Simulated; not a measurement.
## Run report: Sn4O7 (charge +2), single-point calculation

System: Sn4O7 (defect cell, 11 atoms in the cell, total charge +2).
Method: DFT PBEsol+D3(BJ), scalar-relativistic, plane waves, PAW, no spin polarisation.

The structure derives from a Materials Project entry. Figures and captions count atoms from 1; the log counts them from 0 in places.

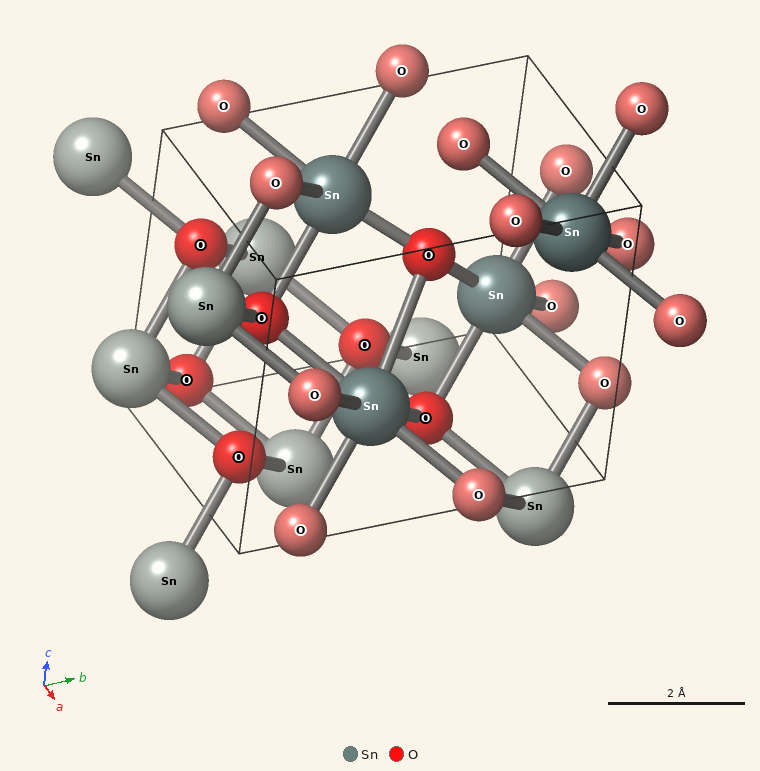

**Figure 1.** The structure (ball-and-stick view of the cell of the calculation, seen at an oblique angle; neighbours outside the cell are drawn fainter).

Results in brief

- outcome: converged
- electrons treated: 96
- free energy: −27740.7202 eV
- Fermi energy: 8.663 eV
- gap on the k-point mesh: 0.12 eV
- pressure: 16.31 GPa
- largest force (length of the vector): 13.015 eV/Å
- hardware: 4 threads of Arm Neoverse N1, 98 GiB of memory available, shared host
- wall time: 57 s (CPU time 3.7 min)
- peak memory: 0.74 GiB

Input
```yaml
crystal:
  lattice:
    - [3.2156683686, 1.8565669983, 4.110868686]
    - [-3.2156683686, 1.8565669983, 4.110868686]
    - [0.0, -3.7131339965, 4.110868686]
  atoms:
    - { symbol: Sn, position: [0.8647871667, 0.8647871667, 0.8647871667] }
    - { symbol: Sn, position: [0.3647871667, 0.3647871667, 0.8647871667] }
    - { symbol: Sn, position: [0.3647871667, 0.8647871667, 0.3647871667] }
    - { symbol: Sn, position: [0.8647871667, 0.3647871667, 0.3647871667] }
    - { symbol: O, position: [0.6190548989, 0.1190548989, 0.6190548989] }
    - { symbol: O, position: [0.6190548989, 0.6190548989, 0.1190548989] }
    - { symbol: O, position: [0.4556672024, 0.6251729548, 0.6251729548] }
    - { symbol: O, position: [0.1190548989, 0.1190548989, 0.1190548989] }
    - { symbol: O, position: [0.1105194344, 0.1105194344, 0.6105194344] }
    - { symbol: O, position: [0.1105194344, 0.6105194344, 0.1105194344] }
    - { symbol: O, position: [0.6105194344, 0.1105194344, 0.1105194344] }
total_charge: 2
basis:
  ecutwfc: 420
kpoints:
  mp_grid: { grid: [6, 6, 6] }
hamiltonian:
  xc: pbesol
  pseudopotentials: { kind: paw }
  dispersion: d3bj
scf:
  occupations: { method: gaussian, width: 0.05 }
output:
  forces: true
  stress: true
  eigenvalues: true
  write_density: true
  write_potential: true
  elf: true
  volumetric_format: npy
```

Run as:
```bash
dft run input.yaml --threads 4 --pin off --max-ram 8192MiB --backend cpu --events-out ev --progress --plain --runs-dir out
```

What the program printed
```
Engine: dft, aarch64-unknown-linux-gnu
Pseudopotentials: kind: paw
Pseudopotential: Sn, paw, valence charge 14, recommended cutoff 420 eV (normal), Sn.paw
Pseudopotential: O, paw, valence charge 6, recommended cutoff 420 eV (normal), O.paw
Functional definition: PBEsol
  exchange = pbesol_x
  correlation = pbesol_c
Crystal: 11 atoms, lattice volume = 147.254 Å³
Basis set: ecut = 420 eV, 2893 PW (Γ), exchange–correlation on 80×80×80 points (8 copies of the dense FFT grid, shifted against one another)
Bands: 59, of which v1, the nominal top of the filled ones, is band 48 counted from 1 (47 counted from 0)
Symmetry: 2 space group operations
Space group: Cm (ITA 8), of the structure as read, at distance tolerance 5.3e-5 Å
k-points: 68 of 216 (time reversal used)
Non-local potential: Sn, projectors of the file, l = 0: 2, l = 1: 2, l = 2: 2, l = 3: 2
Non-local potential: O, projectors of the file, l = 0: 2, l = 1: 2, l = 2: 1
PAW form: soft (Blöchl's): semilocal exchange-correlation on the pseudo side does not see the compensation charge
PAW frozen core: Sn, regenerated for the run's functional, and the local potential with it (the file was generated under x = pbe(κ = 0.804, μ = 0.2195149727645171), c = pbe(β = 0.06672455060314922))
PAW frozen core: O, regenerated for the run's functional, and the local potential with it (the file was generated under x = pbe(κ = 0.804, μ = 0.2195149727645171), c = pbe(β = 0.06672455060314922))
PAW one-centre angular grid: Sn, 590 points (default); XC on 64 Gauss nodes
PAW one-centre angular grid: O, 110 points (default); XC on 64 Gauss nodes
Initial density: superposition of atomic densities (neutral atoms scaled as one to the charged cell's electrons: chi_scale 0, normalization atom), corrected by the library's trained network
Initial wavefunctions: pseudopotential atomic-orbital guess
Functional: x = pbesol(κ = 0.804, μ = 0.12345679012345678), c = pbesol(β = 0.046)
SCF iter   1: F=—  HF=-27742.686917 eV  |F-HF|=—  |Δ(HF+E_count)|=         —  Δρ=4.61e-2  dr2=4.26e0  ethr=1.77e-3  ⟨swp⟩=5.6  Hψ=17977  notcnv=0  defer=90
preconditioner: auto → Resta (q_TF=auto, 2.541 Å⁻¹)  ε∞=3.4  [insulator: Δε(μ)=0.506 eV  Ē_g=19.260 eV  σ=0.050 eV  W_gap=1.00  n_scr=50 (ndim 8)  ℏωp=30.0 eV  f_vac=0.063  D(μ)=0.00/eV (n_scr^D=0)  ε∞_Penn≈3.4]
SCF iter   2: F=—  HF=-27741.215923 eV  |F-HF|=—  |Δ(HF+E_count)|=    1.47e0  Δρ=2.11e-2  dr2=1.11e0  ethr=1.77e-3  ⟨swp⟩=3.0  Hψ=8369  notcnv=0  defer=364
SCF iter   3: F=—  HF=-27740.825662 eV  |F-HF|=—  |Δ(HF+E_count)|=   3.90e-1  Δρ=1.81e-2  dr2=5.36e-1  ethr=1.15e-3  ⟨swp⟩=3.6  Hψ=7426  notcnv=0  defer=364
SCF iter   4: F=—  HF=-27740.720877 eV  |F-HF|=—  |Δ(HF+E_count)|=   1.05e-1  Δρ=5.62e-3  dr2=5.73e-2  ethr=5.58e-4  ⟨swp⟩=2.1  Hψ=5654  notcnv=0  defer=372
SCF iter   5: F=—  HF=-27740.717662 eV  |F-HF|=—  |Δ(HF+E_count)|=   3.22e-3  Δρ=3.07e-3  dr2=1.55e-2  ethr=5.97e-5  ⟨swp⟩=2.0  Hψ=5668  notcnv=0  defer=374
SCF iter   6: F=—  HF=-27740.717879 eV  |F-HF|=—  |Δ(HF+E_count)|=   2.17e-4  Δρ=1.13e-3  dr2=2.37e-3  ethr=1.62e-5  ⟨swp⟩=2.0  Hψ=5360  notcnv=0  defer=374
SCF iter   7: F=—  HF=-27740.719818 eV  |F-HF|=—  |Δ(HF+E_count)|=   1.94e-3  Δρ=7.40e-4  dr2=8.18e-4  ethr=2.47e-6  ⟨swp⟩=2.0  Hψ=5205  notcnv=0  defer=374
SCF iter   8: F=—  HF=-27740.720046 eV  |F-HF|=—  |Δ(HF+E_count)|=   2.28e-4  Δρ=1.98e-4  dr2=6.20e-5  ethr=8.52e-7  ⟨swp⟩=2.0  Hψ=5088  notcnv=0  defer=374
SCF iter   9: F=—  HF=-27740.720151 eV  |F-HF|=—  |Δ(HF+E_count)|=   1.05e-4  Δρ=1.03e-4  dr2=1.29e-5  ethr=6.46e-8  ⟨swp⟩=2.0  Hψ=5469  notcnv=0  defer=374
SCF iter  10: F=—  HF=-27740.720164 eV  |F-HF|=—  |Δ(HF+E_count)|=   1.34e-5  Δρ=4.97e-5  dr2=3.11e-6  ethr=1.34e-8  ⟨swp⟩=2.0  Hψ=5486  notcnv=0  defer=374
SCF iter  11: F=—  HF=-27740.720168 eV  |F-HF|=—  |Δ(HF+E_count)|=   3.44e-6  Δρ=1.79e-5  dr2=4.30e-7  ethr=3.24e-9  ⟨swp⟩=2.0  Hψ=5152  notcnv=0  defer=374
SCF iter  12: F=—  HF=-27740.720168 eV  |F-HF|=—  |Δ(HF+E_count)|=   3.99e-7  Δρ=8.98e-6  dr2=1.19e-7  ethr=1.04e-10  ⟨swp⟩=19.6  Hψ=34825  notcnv=0
SCF iter  13: F=-27740.720168 eV  HF=-27740.720168 eV  |F-HF|=4.87e-10  |Δ(HF+E_count)|=   8.66e-8  Δρ=4.90e-6  dr2=3.57e-8  ethr=1.04e-10  ⟨swp⟩=10.1  Hψ=25699  notcnv=0
SCF 1 converged in 13 iterations: F = -27740.720168 eV  dr2 = 3.57e-8
  greatest PAW one-centre occupation: 0.996 electrons in one spin orbital (limit 2), on the Sn atom at site 1 (counted from 0), in its partial waves of l = 2
```

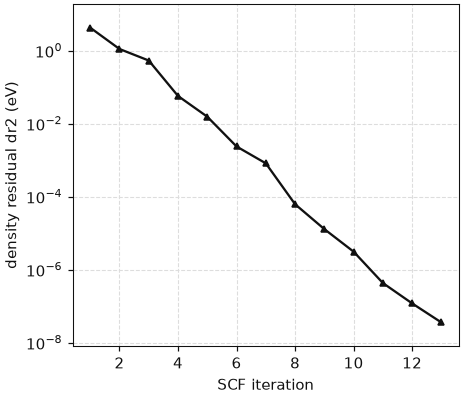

**Figure 2.** Convergence of the self-consistent field: density residual dr2 against the SCF iteration. The residual falls at every step.

```
SCF converged after 13 iterations
Free energy (F): -27740.720168 eV
Harris-Foulkes:  -27740.720168 eV  (|F-HF|=4.87e-10)
Internal energy: -27740.720023 eV  (E = F + TS)
E sigma→0 (E₀):  -27740.720096 eV
Entropy (-TS):   -0.000145 eV (-0.013 meV/atom)
Fermi energy:    8.662729 eV
--- Per-component energies (eV) ---
  E_band       = -364.401445
  E_kinetic    = 1961.092861
  E_local      = -6448.011589  (includes V_loc(G=0)·N_el)
  E_nonlocal   = 226.320813
  E_hartree    = 3316.342027
  E_xc         = -1999.549412
  E_vxc        = -1009.524461  (∫ρ·V_xc dr)
  E_paw        = -17363.427935  (= ΣΔE_a)
  E_vpaw       = -1726.979502  (= ΣTr[D̂ρ^β])
  E_aug_tail   = 0.016719  (compensation charges beyond the density's cutoff)
  E_ewald      = -7432.787484
  E_disp       = -2.102398  (pairwise vdW)
  E_core_change = 1.386374  (= ΣΔE_core)
  E_smearing   = -0.000145  (= −TS)
  E_closure    = 0.000000  (closes the sum)
  E_deformation_potential = 33.359823  (in the stress; not in F)
  Σ components = -27740.720168   (vs F -27740.720168, Δ=0.00e0)
--- Forces (eV/Å), atoms counted from 1 ---
  atom   1  Sn    -2.58457179    -1.49220322     2.14727858
  atom   2  Sn     5.41822585   -11.64633479    -2.09641364
  atom   3  Sn    -7.37690886    10.51548862    -2.09641364
  atom   4  Sn     0.91469690     0.52810050    -2.38924873
  atom   5  O      0.35030672     0.46060566     0.00219091
  atom   6  O      0.57404957     0.07307169     0.00219091
  atom   7  O      3.25237583     1.87776006     5.14737532
  atom   8  O     -0.11047923    -0.06378522    -0.09819085
  atom   9  O     -0.09654523    -0.50818858    -0.21356796
  atom  10  O     -0.48837684     0.17048367    -0.21356796
  atom  11  O      0.14724618     0.08501262    -0.19172043
  max |Σ_I F_I| component: 8.75e-5 eV/Å
--- Stress (GPa, compression-positive) ---
       17.448614     -10.730650       1.370871
      -10.730650      29.839302       0.791473
        1.370871       0.791473       1.632793
  P = ⅓ Tr σ = 16.3069 GPa (163.069 kbar)
--- Band table (eV; the first three rows and the last of 68) ---
  k-point 0: bands = ["-14.4702", "-12.5227", "-12.3438", "-12.0490", "-12.0256", "-11.7000", "-11.6017", "-11.5923", "-11.5627", "-11.5486", "-11.5350", "-11.4570", "-11.4229", "-11.4143", "-11.3620", "-11.3619", "-11.3264", "-11.2871", "-11.2529", "-11.2199", "-9.8368", "-9.0241", "-8.9861", "-8.5400", "-7.0025", "-6.9009", "-6.7644", "0.2370", "1.2090", "1.9705", "3.1098", "3.5056", "3.6586", "4.0154", "4.1536", "4.8429", "5.1093", "5.9857", "6.1599", "6.5996", "7.0188", "7.1375", "7.5832", "7.7266", "7.7361", "8.0987", "8.1189", "8.3709", "8.7083", "11.7712", "12.5616", "13.2843", "13.7951", "14.2167", "15.1965", "15.3359", "16.5213", "17.3854", "17.7851"]
  k-point 1: bands = ["-14.4470", "-12.4857", "-12.3082", "-12.1530", "-11.9423", "-11.7017", "-11.6226", "-11.6090", "-11.5799", "-11.5470", "-11.5241", "-11.4785", "-11.4363", "-11.4212", "-11.3867", "-11.3697", "-11.3311", "-11.2981", "-11.2763", "-11.2406", "-9.7937", "-9.0805", "-8.8625", "-8.4442", "-7.0809", "-6.9265", "-6.8093", "0.3204", "1.3412", "2.0090", "3.1533", "3.4004", "3.8270", "4.0526", "4.1547", "4.8251", "5.1217", "5.6803", "6.1006", "6.5583", "6.8368", "7.1436", "7.4393", "7.5545", "7.7504", "8.0334", "8.1127", "8.5613", "8.9007", "11.7850", "12.6173", "13.4401", "13.5671", "14.4893", "15.2321", "15.6157", "16.4509", "17.3950", "17.8704"]
  k-point 2: bands = ["-14.3978", "-12.4307", "-12.2461", "-12.1853", "-11.8776", "-11.8106", "-11.6913", "-11.6375", "-11.5572", "-11.5330", "-11.5260", "-11.4853", "-11.4583", "-11.4409", "-11.4300", "-11.3963", "-11.3430", "-11.3190", "-11.3135", "-11.2698", "-9.6697", "-9.2440", "-8.6036", "-8.2106", "-7.2188", "-7.0699", "-6.8837", "0.4754", "1.7049", "2.1248", "3.0782", "3.3644", "3.7992", "4.1256", "4.3806", "4.8639", "5.0282", "5.4165", "5.9238", "6.3864", "6.5880", "6.8194", "7.1000", "7.5164", "7.7600", "7.9295", "8.0987", "8.5719", "9.6237", "11.6672", "12.6127", "13.2835", "13.8186", "14.8112", "15.6823", "15.9486", "16.3782", "17.3927", "17.8128"]
  k-point 67: bands = ["-14.4700", "-12.5343", "-12.3413", "-12.0452", "-12.0285", "-11.7061", "-11.6060", "-11.5935", "-11.5624", "-11.5517", "-11.5374", "-11.4590", "-11.4272", "-11.4151", "-11.3640", "-11.3611", "-11.3277", "-11.2913", "-11.2537", "-11.2205", "-9.5113", "-8.9144", "-8.9103", "-8.6976", "-7.2575", "-7.1338", "-6.9435", "0.5842", "1.2425", "2.5979", "3.4896", "3.8802", "4.1691", "4.3508", "4.6064", "4.8233", "5.4669", "5.8188", "5.9982", "6.3172", "6.4340", "6.7636", "6.9943", "6.9964", "7.1153", "7.1161", "7.1997", "7.2982", "10.3004", "11.5978", "12.8498", "13.5165", "13.9250", "15.0132", "15.5951", "16.2406", "16.8750", "17.0747", "18.1413"]
```

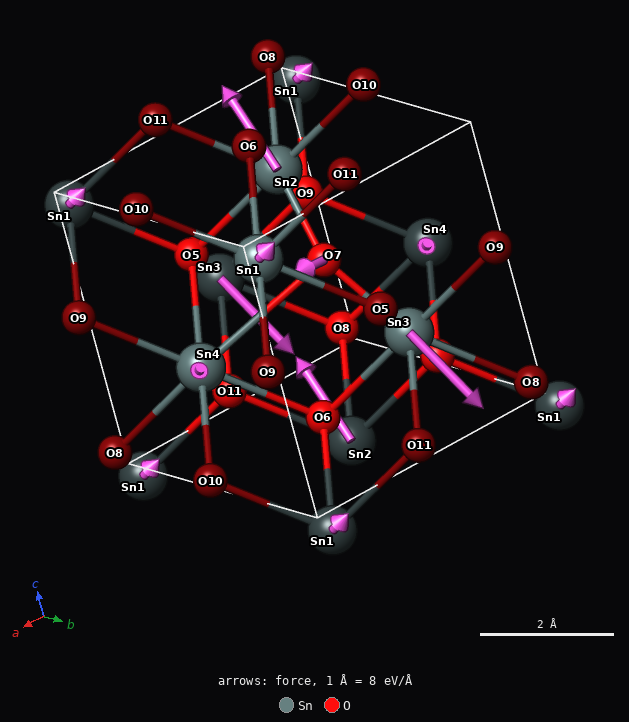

**Figure 3.** Forces on the atoms as pink arrows (ball-and-stick view of the cell of the calculation, seen at an oblique angle; neighbours outside the cell are drawn fainter; atoms are numbered from 1 in the order of the input); the smallest are left out. The largest act on Sn2, Sn3 (13.01 eV/Å); O7 (6.37 eV/Å). The geometry is not a stationary point of this energy.

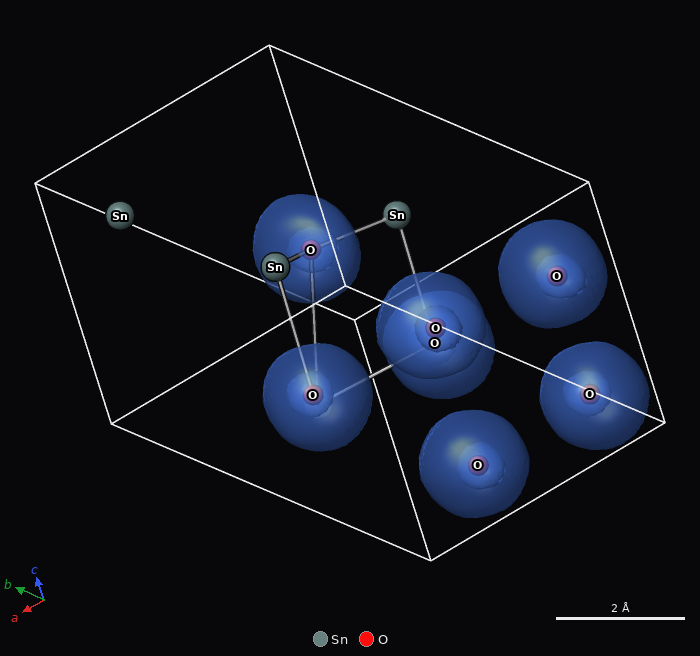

**Figure 4.** Isosurface of the electron localisation function at 0.7 (blue), seen at an oblique angle. Only the valence region is drawn (cores and ρ < 0.01 e/Å³ removed). Sticks mark near contacts. The outline is the calculation cell. Values along the shortest contacts: Sn–O (1.70 Å): the ELF is about 0.25 at the midpoint. The fields are those of the smooth PAW valence density.

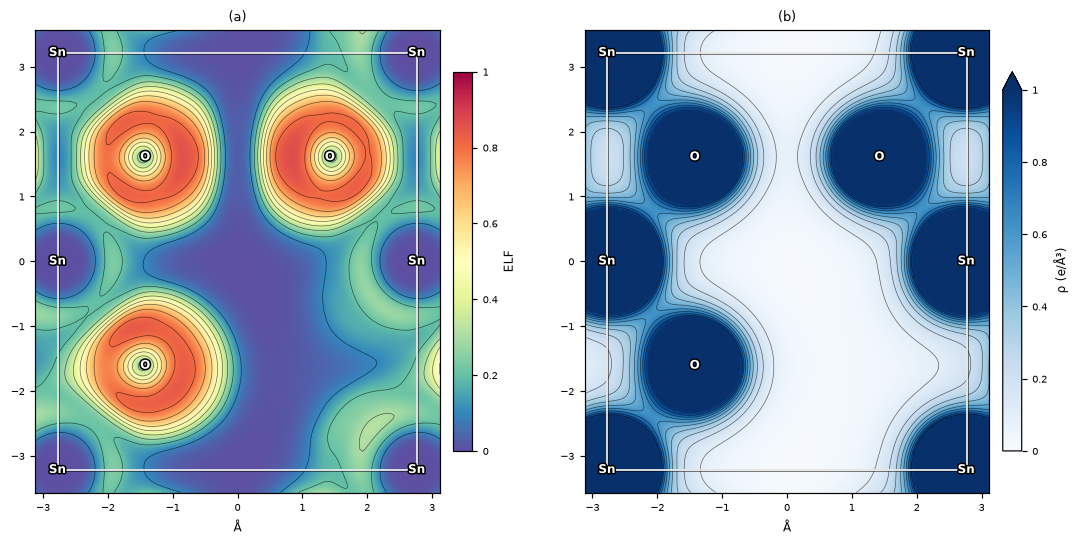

**Figure 5.** (a) ELF; (b) valence charge density (pseudo) on the (110) plane of the calculation cell. Atoms in the plane: Sn and O. Away from the nuclei the density in this plane falls to 0.01 e/Å³ at its lowest.
